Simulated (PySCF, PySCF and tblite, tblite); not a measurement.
# C₆H₁₄O: conformers and averaged spectra, part 2 of 2

PySCF and tblite. Atoms count from 0. Earlier steps stand in the parts before.

### 7 Couplings, conformer 1: B3LYP/6-31G*+pcJ-1

What the job is given:

```
{"job": {"xc": "B3LYP", "basis": {"default": "6-31G*", "H": "pcJ-1"}, "nuclei": ["H", "F", "P", "Si", "B"], "kind": "j"}, "charge": 0, "multiplicity": 1}
C      2.911275     0.061435     0.110219
C      1.512082    -0.455163     0.415023
O      0.593632     0.429955    -0.186241
C     -0.799567     0.163061    -0.042514
C     -1.242212     0.201992     1.426887
C     -1.194214    -1.179908    -0.672487
C     -1.470167     1.306800    -0.810725
H      3.064385     0.099625    -0.964687
H      3.656064    -0.592268     0.556123
H      3.029413     1.064657     0.510017
H      1.362999    -0.496232     1.503564
H      1.398464    -1.471848     0.012274
H     -0.865560    -0.657382     1.976979
H     -2.327282     0.191289     1.481415
H     -0.875878     1.110232     1.899836
H     -0.793139    -1.247266    -1.681132
H     -2.276961    -1.256817    -0.719675
H     -0.818828    -2.016386    -0.087423
H     -2.551495     1.211582    -0.773622
H     -1.143925     1.291070    -1.846780
H     -1.178006     2.258516    -0.376013
```

Standard output:

```text
coarse grid: 16288 points
cycle   1  E = -312.2418842920  dE =  5.079e-01  |g| = 7.403e-01  |ddm| = 3.500e+00
cycle   2  E = -312.1260352993  dE =  1.158e-01  |g| = 1.059e+00  |ddm| = 1.803e+00
cycle   3  E = -312.3633379697  dE = -2.373e-01  |g| = 1.445e-01  |ddm| = 1.228e+00
cycle   4  E = -312.3674067562  dE = -4.069e-03  |g| = 3.441e-02  |ddm| = 1.376e-01
cycle   5  E = -312.3676789764  dE = -2.722e-04  |g| = 3.815e-03  |ddm| = 3.080e-02
cycle   6  E = -312.3676818165  dE = -2.840e-06  |g| = 1.555e-03  |ddm| = 4.969e-03
final grid: 153664 points
cycle   7  E = -312.3135306359  dE = -6.992e-05  |g| = 9.785e-03  |ddm| = 3.141e-02
cycle   8  E = -312.3135170514  dE =  1.358e-05  |g| = 1.238e-02  |ddm| = 1.902e-02
cycle   9  E = -312.3135550933  dE = -3.804e-05  |g| = 1.247e-03  |ddm| = 1.087e-02
cycle  10  E = -312.3135553793  dE = -2.861e-07  |g| = 3.244e-04  |ddm| = 1.367e-03
cycle  11  E = -312.3135553992  dE = -1.989e-08  |g| = 7.866e-05  |ddm| = 3.714e-04
cycle  12  E = -312.3135554005  dE = -1.226e-09  |g| = 2.795e-05  |ddm| = 9.339e-05
cycle  13  E = -312.3135554006  dE = -1.779e-10  |g| = 2.566e-06  |ddm| = 2.471e-05
converged SCF energy = -312.3135554006

Indirect spin-spin couplings (Hz)
  i      j    bonds     total        FC       PSO       DSO        SD
  7 H    8 H    2    -13.726   -13.165     2.210    -2.771         -
  7 H    9 H    2    -13.310   -12.819     2.083    -2.574         -
  7 H   10 H    3     13.396    14.335     1.839    -2.778         -
  7 H   11 H    3      5.006     5.088     0.232    -0.314         -
  7 H   14 H    6     -0.242     0.013     0.573    -0.828         -
  7 H   16 H    6     -0.270     0.004     0.637    -0.910         -
  7 H   18 H    6     -0.241     0.023     0.616    -0.880         -
  8 H    9 H    2    -13.753   -13.193     2.208    -2.768         -
  8 H   10 H    3      2.178     2.246     0.257    -0.324         -
  8 H   11 H    3      2.176     2.244     0.258    -0.326         -
  8 H   19 H    6     -0.227     0.034     0.598    -0.859         -
  8 H   20 H    6     -0.227     0.033     0.598    -0.859         -
  9 H   10 H    3      5.001     5.083     0.232    -0.314         -
  9 H   11 H    3     13.396    14.335     1.839    -2.778         -
  9 H   13 H    6     -0.270     0.004     0.636    -0.909         -
  9 H   15 H    6     -0.241     0.014     0.575    -0.830         -
  9 H   18 H    6     -0.241     0.023     0.616    -0.881         -
 10 H   11 H    2     -7.294    -7.002     1.425    -1.717         -
 10 H   12 H    5      0.479    -0.327    -1.970     2.776         -
 10 H   13 H    5     -0.504    -0.232     0.667    -0.939         -
 10 H   14 H    5      0.297    -0.061    -0.861     1.219         -
 10 H   15 H    5     -0.333     0.020     0.806    -1.159         -
 10 H   16 H    5     -0.438    -0.093     0.798    -1.144         -
 10 H   18 H    5     -0.548    -0.185     0.860    -1.223         -
 10 H   19 H    5     -0.385     0.038     0.980    -1.403         -
 10 H   20 H    5     -0.232    -0.005     0.470    -0.697         -
 11 H   13 H    5     -0.440    -0.093     0.799    -1.146         -
 11 H   14 H    5     -0.335     0.019     0.809    -1.164         -
 11 H   15 H    5      0.299    -0.063    -0.870     1.233         -
 11 H   16 H    5     -0.504    -0.232     0.669    -0.941         -
 11 H   17 H    5      0.483    -0.322    -1.963     2.768         -
 11 H   18 H    5     -0.548    -0.185     0.859    -1.222         -
 11 H   19 H    5     -0.231    -0.005     0.466    -0.692         -
 11 H   20 H    5     -0.385     0.037     0.980    -1.403         -
 12 H   13 H    2    -14.294   -13.929     1.908    -2.274         -
 12 H   14 H    2    -12.633   -12.255     1.875    -2.253         -
 12 H   15 H    4     -0.259     0.185     1.012    -1.457         -
 12 H   16 H    4     -0.312    -0.180     0.293    -0.424         -
 12 H   17 H    4      0.376    -0.133    -1.248     1.757         -
 12 H   18 H    4     -0.238     0.207     0.996    -1.442         -
 12 H   19 H    4      3.523     4.091     1.328    -1.896         -
 12 H   20 H    4     -0.377     0.109     1.084    -1.571         -
 13 H   14 H    2    -14.341   -13.925     1.934    -2.350         -
 13 H   15 H    4     -0.179     0.298     1.100    -1.577         -
 13 H   16 H    4      0.899     0.548    -0.858     1.210         -
 13 H   17 H    4     -0.311    -0.181     0.291    -0.421         -
 13 H   18 H    4      0.850     0.386    -1.105     1.569         -
 13 H   19 H    4      0.336     0.808     1.073    -1.545         -
 13 H   20 H    4     -0.319    -0.223     0.198    -0.295         -
 14 H   15 H    4      3.721     4.280     1.332    -1.891         -
 14 H   16 H    4     -0.182     0.295     1.100    -1.577         -
 14 H   17 H    4     -0.253     0.191     1.013    -1.457         -
 14 H   18 H    4     -0.333    -0.150     0.415    -0.598         -
 14 H   19 H    4     -0.602    -0.131     1.074    -1.545         -
 14 H   20 H    4      0.388    -0.042    -1.003     1.433         -
 15 H   16 H    2    -14.343   -13.927     1.934    -2.350         -
 15 H   17 H    2    -12.600   -12.220     1.876    -2.256         -
 15 H   18 H    4     -0.333    -0.150     0.414    -0.597         -
 15 H   19 H    4      0.388    -0.042    -1.002     1.431         -
 15 H   20 H    4     -0.603    -0.132     1.074    -1.545         -
 16 H   17 H    2    -14.286   -13.920     1.908    -2.274         -
 16 H   18 H    4      0.850     0.385    -1.107     1.572         -
 16 H   19 H    4     -0.319    -0.223     0.199    -0.295         -
 16 H   20 H    4      0.338     0.809     1.073    -1.545         -
 17 H   18 H    4     -0.237     0.208     0.996    -1.441         -
 17 H   19 H    4     -0.381     0.106     1.085    -1.572         -
 17 H   20 H    4      3.517     4.086     1.328    -1.896         -
 18 H   19 H    2    -13.175   -12.734     1.991    -2.432         -
 18 H   20 H    2    -13.146   -12.704     1.992    -2.435         -
 19 H   20 H    2    -13.955   -13.578     1.904    -2.281         -
```

Run time: 49 s. Hardware: 1 thread of Arm Neoverse V1, shared host; peak memory 1.2 GiB.

This run: HOMO -6.75 eV, LUMO 1.25 eV; dipole 1.08 D.

### 8 Couplings, conformer 2: B3LYP/6-31G*+pcJ-1

What the job is given:

```
{"job": {"xc": "B3LYP", "basis": {"default": "6-31G*", "H": "pcJ-1"}, "nuclei": ["H", "F", "P", "Si", "B"], "kind": "j"}, "charge": 0, "multiplicity": 1}
C      2.408240     0.391985     0.197636
C      1.509965    -0.738287     0.702120
O      0.197633    -0.366835     1.050162
C     -0.765786    -0.025384     0.048703
C     -0.662317    -0.878825    -1.218215
C     -0.681212     1.465931    -0.311536
C     -2.111292    -0.296530     0.734630
H      2.298579     1.265727     0.834654
H      2.167729     0.669589    -0.825486
H      3.444633     0.064098     0.226244
H      1.917057    -1.117797     1.645125
H      1.512198    -1.564358    -0.021313
H      0.251092    -0.667820    -1.769421
H     -1.507000    -0.655971    -1.864505
H     -0.689413    -1.937155    -0.967550
H      0.195561     1.683430    -0.914033
H     -0.632044     2.056464     0.599638
H     -1.564330     1.760575    -0.872642
H     -2.185418    -1.348123     0.998067
H     -2.936995    -0.032831     0.080190
H     -2.175801     0.289060     1.647059
```

Standard output:

```text
coarse grid: 16288 points
cycle   1  E = -312.2373417820  dE =  5.091e-01  |g| = 7.388e-01  |ddm| = 3.506e+00
cycle   2  E = -312.1303060158  dE =  1.070e-01  |g| = 1.039e+00  |ddm| = 1.789e+00
cycle   3  E = -312.3579540756  dE = -2.276e-01  |g| = 1.459e-01  |ddm| = 1.227e+00
cycle   4  E = -312.3620873373  dE = -4.133e-03  |g| = 3.504e-02  |ddm| = 1.410e-01
cycle   5  E = -312.3623657336  dE = -2.784e-04  |g| = 5.769e-03  |ddm| = 3.338e-02
cycle   6  E = -312.3623720994  dE = -6.366e-06  |g| = 2.201e-03  |ddm| = 7.459e-03
final grid: 153664 points
cycle   7  E = -312.3080320408  dE = -6.626e-05  |g| = 1.040e-02  |ddm| = 3.577e-02
cycle   8  E = -312.3080139327  dE =  1.811e-05  |g| = 1.361e-02  |ddm| = 2.086e-02
cycle   9  E = -312.3080594618  dE = -4.553e-05  |g| = 1.357e-03  |ddm| = 1.203e-02
cycle  10  E = -312.3080598027  dE = -3.409e-07  |g| = 3.204e-04  |ddm| = 1.468e-03
cycle  11  E = -312.3080598216  dE = -1.897e-08  |g| = 8.825e-05  |ddm| = 3.782e-04
cycle  12  E = -312.3080598232  dE = -1.595e-09  |g| = 2.807e-05  |ddm| = 1.007e-04
cycle  13  E = -312.3080598234  dE = -1.792e-10  |g| = 2.774e-06  |ddm| = 2.494e-05
converged SCF energy = -312.3080598234

Indirect spin-spin couplings (Hz)
  i      j    bonds     total        FC       PSO       DSO        SD
  7 H    8 H    2    -12.438   -12.006     1.956    -2.388         -
  7 H    9 H    2    -14.733   -14.225     2.116    -2.625         -
  7 H   10 H    3      2.619     2.792     0.443    -0.616         -
  7 H   11 H    3     12.358    13.263     1.783    -2.688         -
  7 H   12 H    6     -0.172    -0.022     0.281    -0.431         -
  7 H   13 H    6     -0.298     0.023     0.758    -1.079         -
  7 H   14 H    6     -0.236     0.119     0.820    -1.174         -
  7 H   15 H    6      0.591     0.183    -0.977     1.385         -
  7 H   16 H    6      0.455     0.085    -0.913     1.284         -
  7 H   18 H    6     -0.284    -0.006     0.657    -0.935         -
  7 H   19 H    6     -0.229     0.033     0.632    -0.894         -
  8 H    9 H    2    -14.320   -13.872     2.065    -2.513         -
  8 H   10 H    3     14.766    15.688     1.781    -2.704         -
  8 H   11 H    3      6.624     6.611    -0.013     0.026         -
  8 H   12 H    6      0.631    -0.107    -1.894     2.632         -
  8 H   15 H    6      0.678    -0.263    -2.311     3.252         -
  8 H   17 H    6      0.227     0.362     0.317    -0.452         -
  8 H   18 H    6     -0.283    -0.004     0.654    -0.933         -
  8 H   19 H    6     -0.230    -0.004     0.547    -0.773         -
  8 H   20 H    6     -0.252     0.002     0.587    -0.841         -
  9 H   10 H    3      5.037     4.997     0.092    -0.052         -
  9 H   11 H    3      0.674     0.805     0.404    -0.535         -
  9 H   13 H    6     -0.256     0.077     0.788    -1.121         -
  9 H   14 H    6     -0.245    -0.014     0.552    -0.784         -
  9 H   15 H    6      0.222     0.405     0.429    -0.612         -
  9 H   16 H    6     -0.322    -0.039     0.656    -0.939         -
  9 H   18 H    6     -0.276     0.010     0.686    -0.972         -
  9 H   20 H    6     -0.262     0.031     0.687    -0.980         -
 10 H   11 H    2    -13.295   -12.946     1.511    -1.860         -
 10 H   12 H    5     -0.319     0.067     0.809    -1.195         -
 10 H   13 H    5     -0.645    -0.137     1.146    -1.655         -
 10 H   14 H    5     -0.255    -0.036     0.446    -0.665         -
 10 H   15 H    5     -0.359     0.038     0.815    -1.211         -
 10 H   16 H    5     -0.211     0.082     0.606    -0.899         -
 10 H   19 H    5     -0.321     0.103     0.997    -1.421         -
 10 H   20 H    5     -0.222     0.003     0.505    -0.731         -
 11 H   12 H    5      0.535    -0.162    -1.667     2.364         -
 11 H   13 H    5     -0.474    -0.186     0.706    -0.993         -
 11 H   14 H    5      0.396    -0.254    -1.539     2.189         -
 11 H   16 H    5     -0.404     0.029     0.949    -1.382         -
 11 H   17 H    5     -0.410    -0.030     0.873    -1.254         -
 11 H   19 H    5     -0.467    -0.128     0.788    -1.127         -
 11 H   20 H    5     -0.414    -0.019     0.896    -1.290         -
 12 H   13 H    2    -14.565   -14.217     1.849    -2.196         -
 12 H   14 H    2    -12.126   -11.769     1.834    -2.191         -
 12 H   15 H    4      0.358    -0.152    -1.250     1.759         -
 12 H   16 H    4     -0.358     0.082     0.976    -1.416         -
 12 H   17 H    4     -0.333    -0.172     0.343    -0.504         -
 12 H   18 H    4     -0.373     0.098     1.059    -1.530         -
 12 H   19 H    4     -0.202     0.244     0.998    -1.444         -
 12 H   20 H    4      3.708     4.275     1.318    -1.886         -
 13 H   14 H    2    -14.661   -14.274     1.891    -2.278         -
 13 H   15 H    4     -0.267    -0.184     0.175    -0.258         -
 13 H   17 H    4      0.837     0.466    -0.911     1.281         -
 13 H   18 H    4     -0.335    -0.225     0.231    -0.341         -
 13 H   19 H    4      0.876     0.415    -1.098     1.558         -
 13 H   20 H    4      0.301     0.775     1.069    -1.544         -
 14 H   15 H    4     -0.219     0.228     1.020    -1.467         -
 14 H   16 H    4      3.578     4.137     1.321    -1.881         -
 14 H   17 H    4     -0.390     0.075     1.062    -1.527         -
 14 H   18 H    4      0.402    -0.051    -1.065     1.517         -
 14 H   19 H    4     -0.327    -0.164     0.356    -0.518         -
 14 H   20 H    4     -0.524    -0.054     1.058    -1.529         -
 15 H   16 H    2    -13.189   -12.842     1.824    -2.171         -
 15 H   17 H    2    -13.803   -13.448     1.879    -2.234         -
 15 H   18 H    4      3.589     4.151     1.315    -1.877         -
 15 H   19 H    4     -0.232     0.198     0.967    -1.396         -
 15 H   20 H    4     -0.356     0.125     1.078    -1.560         -
 16 H   17 H    2    -14.202   -13.800     1.919    -2.321         -
 16 H   18 H    4     -0.617    -0.147     1.079    -1.549         -
 16 H   19 H    4     -0.305    -0.124     0.426    -0.607         -
 16 H   20 H    4      0.423    -0.008    -0.993     1.425         -
 17 H   18 H    4      0.510     0.976     1.064    -1.531         -
 17 H   19 H    4      0.985     0.494    -1.170     1.661         -
 17 H   20 H    4     -0.298    -0.220     0.166    -0.244         -
 18 H   19 H    2    -12.920   -12.485     1.984    -2.420         -
 18 H   20 H    2    -13.946   -13.569     1.906    -2.283         -
 19 H   20 H    2    -13.254   -12.814     1.985    -2.425         -
```

Run time: 50 s. Hardware: 1 thread of Arm Neoverse V1, shared host; peak memory 1.2 GiB.

In short: HOMO -6.69 eV, LUMO 1.20 eV; dipole 1.12 D.

### 9 Boltzmann average: properties at mPW1PW91/pcSseg-1 in chloroform

What the job is given:

```
{"job": {"study": "conf", "smiles": "CCOC(C)(C)C", "search": {"seed": 1385, "n_embed": 90, "ff_keep": 18, "window": 3.0, "nmax": 7, "temps": [180, 230, 298.15, 330, 400], "t_ref": 298.15, "order": 0.001}, "level": {"nmr": {"xc": "mPW1PW91", "basis": "pcSseg-1", "solvent": "chloroform"}, "sp": {"xc": "PBE0", "basis": "def2-SVP", "solvent": "chloroform"}, "j": {"xc": "B3LYP", "basis": {"default": "6-31G*", "H": "pcJ-1"}, "nuclei": ["H", "F", "P", "Si", "B"]}}, "kind": "conf"}, "charge": 0, "multiplicity": 1}
C      2.911275     0.061435     0.110219
C      1.512082    -0.455163     0.415023
O      0.593632     0.429955    -0.186241
C     -0.799567     0.163061    -0.042514
C     -1.242212     0.201992     1.426887
C     -1.194214    -1.179908    -0.672487
C     -1.470167     1.306800    -0.810725
H      3.064385     0.099625    -0.964687
H      3.656064    -0.592268     0.556123
H      3.029413     1.064657     0.510017
H      1.362999    -0.496232     1.503564
H      1.398464    -1.471848     0.012274
H     -0.865560    -0.657382     1.976979
H     -2.327282     0.191289     1.481415
H     -0.875878     1.110232     1.899836
H     -0.793139    -1.247266    -1.681132
H     -2.276961    -1.256817    -0.719675
H     -0.818828    -2.016386    -0.087423
H     -2.551495     1.211582    -0.773622
H     -1.143925     1.291070    -1.846780
H     -1.178006     2.258516    -0.376013
```

Standard output:

```text
conformer  sym    E(xTB)   E(DFT)   G(298.15 K)  weight  dipole/D
    1     Cs      0.000    0.000    0.000   0.9938    1.476
    2     C1      1.184    2.437    3.006   0.0062    1.555

mean shielding (ppm) by class
class atoms           180 K      230 K   298.15 K      330 K      400 K
  0 C  0            167.558    167.555    167.544    167.537    167.514
  1 C  1            125.633    125.629    125.614    125.603     125.57
  2 O  2            248.149    248.152    248.162     248.17    248.193
  3 C  3            111.229    111.228    111.226    111.224     111.22
  4 C  4,5,6        156.929    156.927    156.918    156.912    156.894
  5 H  7,8,9         30.502     30.502     30.502     30.502     30.502
  6 H  10,11         28.113     28.112     28.111      28.11     28.107
  7 H  12,13,14      30.488     30.488     30.488     30.488     30.489
```

Wall time 2.9 min (1 thread of Arm Neoverse V1, shared host). This counts the runs that the step sums up.

The search (ETKDG and KDG, MMFF94s, GFN2-xTB) embedded 90 structures, kept 2 distinct ones after the force field and 2 after xTB; 2 were carried on (window 3.0 kcal/mol at the search's own energies). Energies: PBE0/def2-SVP in chloroform with D3(BJ).

Conformer by conformer (298 K):

```tsv
no.	group	mirror pair	ΔE xTB	ΔE DFT	ΔG	weight (%)	μ (D)	C0–C1–O2–C3 (°)	C1–O2–C3–C4 (°)	A, B, C (GHz)
1	Cs	no	0.00	0.00	0.00	99.4	1.48	-180	62	4.11, 1.56, 1.53
2	C1	yes	1.18	2.44	3.01	0.6	1.55	72	38	3.85, 1.79, 1.72
```

Energies in kcal/mol. ΔG holds xTB vibrations and rotation, symmetry numbers and mirror pairs.

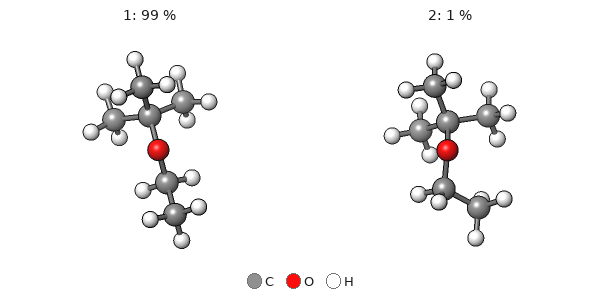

The conformers with their weights.

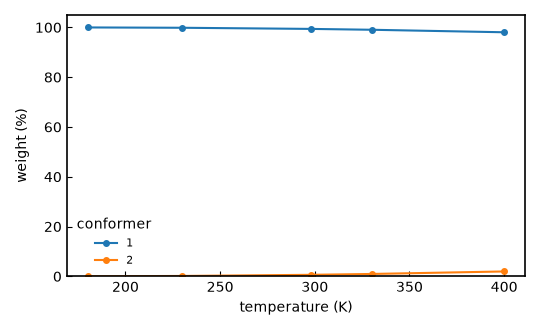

Weights against temperature.

How the weights hang on the way they are made:

```tsv
scheme	1	2	mean μ (D)
DFT free energy	99	1	1.48
DFT energy, symmetry counted	97	3	1.48
DFT energy alone	98	2	1.48
xTB energy, symmetry counted	79	21	1.49
xTB free energy	95	5	1.48
lowest conformer only	100	0	1.48
equal weights	50	50	1.51
conformers found from three starts alone	100	0	1.48
```

Shifts against references run at the same level ($^{13}$C TMS 186.7, $^{1}$H TMS 31.75 ppm of shielding), by class of atoms, at 298 K:

```tsv
atoms	environment	no. 1	no. 2	average	measured
C3	fully substituted sp3 carbon bonded to O	75.5	76.0	75.5	–
C1	sp3 CH2 bonded to O	61.1	64.3	61.1	56.8
C4, C5, C6	methyl carbon	29.8	31.6	29.8	–
C0	methyl carbon	19.2	21.4	19.2	16.4
H10, H11	hydrogen on an sp3 CH2 bonded to O	3.63	3.94	3.64	–
H12, H13, H14 and 6 more	hydrogen on a methyl carbon	1.26	1.23	1.26	–
H7, H8, H9	hydrogen on a methyl carbon	1.25	1.23	1.25	–
O2	ether oxygen	248.1 (σ)	250.4 (σ)	248.2 (σ)	–
```

Measured: solution, not stated per compound (mostly CDCl3 or CCl4); Pretsch, Buehlmann, Badertscher, Structure Determination of Organic Compounds, 4th ed. (2009).

Couplings (Hz, B3LYP/6-31G*+pcJ-1; one pair named for each class), from conformers that hold 100 % of the weight:

```tsv
pair	bonds	no. 1	no. 2	average
H12–H13	2	-13.6	-13.6	-13.6
H7–H8	2	-13.6	-13.8	-13.6
H10–H11	2	-7.3	-13.3	-7.3
H7–H10	3	6.9	7.0	6.9
```

Effective distances for nuclear Overhauser effects, ⟨r⁻⁶⟩^(−1/6) over all pairs of two classes (Å): H7···H10 2.60; H10···H12 3.04; H7···H12 4.88.

### 10 Summary of results

The summary covers parts 1 to 2.

| quantity | value |
| --- | --- |
| conformers | 2; the first in weight is no. 1 (Cs), 99 % at 298 K |
| root-mean-square dipole | 1.48 D |
| averaged $^{13}$C shifts (mPW1PW91/pcSseg-1 in chloroform) | 75.5, 61.1, 29.8, 19.2 ppm |
| averaged $^{1}$H shifts (mPW1PW91/pcSseg-1 in chloroform) | 3.64, 1.26, 1.25 ppm |

What this shows: Conformer 1 leads with 99 % at 298 K, and its share goes from 100 % at 180 K to 98 % at 400 K. Against 2 measured $^{13}$C shifts the average misses by 3.5 ppm, the leading conformer alone by 3.5 ppm. Vibration is missing from the shifts, so part of that gap is not the functional's.
